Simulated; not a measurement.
# Al_i in Al₂ZnS₄: formation energy and charge states

An Al interstitial, placed in a void with 4 neighbours (Al_i) in Al₂ZnS₄ (Fd3̄m), in a supercell of 56 atoms. The total energies were computed with LDA, at geometries from PBEsol. Formation energies are given with chemical potentials of the pure elements. For Al this is the Al-rich limit, where the defect costs the least; other conditions shift all charge states alike. The solid line is the lowest formation energy, dotted lines continue each charge state, and the slope is the charge.

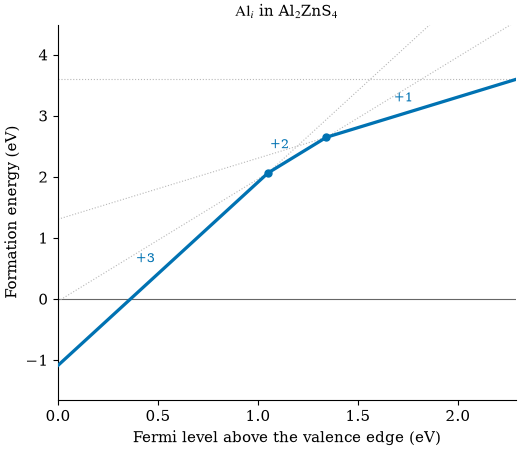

From the valence edge to the conduction edge the lowest charge state goes +3 → +2 → +1. The transition levels are ε(+3/+2) = 1.05 eV and ε(+2/+1) = 1.34 eV, counted from the valence edge. ε(+1/0) lies less than 0.2 eV outside the gap, too little to rule it out inside. The formation energy is negative below about 0.4 eV; the crystal would take up the defect until the Fermi level leaves that range.

| charge state | formation energy at the valence edge (eV) | at the conduction edge (eV) |
| --- | --- | --- |
| +3 | −1.09 | 5.78 |
| +2 | −0.04 | 4.54 |
| +1 | 1.30 | 3.59 |
| 0 | 3.60 | 3.60 |

Charge states from +3 to 0 were run. Only this site was run; in some charge states another one may be lower. The corrections for finite cell size reach 1.98 eV. LDA gives a gap of 2.29 eV, probably less than the measured one, and it can misplace deep levels by several tenths of an eV. The host's structure is taken as given; whether Al₂ZnS₄ has it at room conditions isn't tested.

Wall times in the study that this comes from, which may hold more runs than are used here, all on 4 threads of Arm Neoverse V2, shared host:

| run | level | formula | atoms | charge | k-mesh | cutoff | wall time |
| --- | --- | --- | --- | --- | --- | --- | --- |
| SCF and fields at the nuclei | LDA, spin-polarised | Al17Zn8S32 | 57 | 0 | 1×1×1 | 420 eV | 37 s |
| SCF | LDA | Al17Zn8S32 | 57 | +1 | 1×1×1 | 420 eV | 16 s |
| SCF and fields at the nuclei | LDA, spin-polarised | Al17Zn8S32 | 57 | +2 | 1×1×1 | 420 eV | 38 s |
| SCF | LDA | Al17Zn8S32 | 57 | +3 | 1×1×1 | 420 eV | 15 s |
| SCF and fields at the nuclei | LDA, spin-polarised | Al17Zn8S32 | 57 | +1 | 1×1×1 | 420 eV | 39 s |
| SCF | LDA | Al2ZnS4 | 56 | 0 | 1×1×1 | 420 eV | 11 s |
| SCF and bands | LDA | Al2ZnS4 | 14 | 0 | 5×5×5 | 420 eV | 24 s |
| place-levels (post-processing) | LDA | Al17Zn8S32 | 57 | 0 | – | – | 0.27 s |

Each time is that of one step. Some steps read the files of earlier runs, which need not all be listed here.
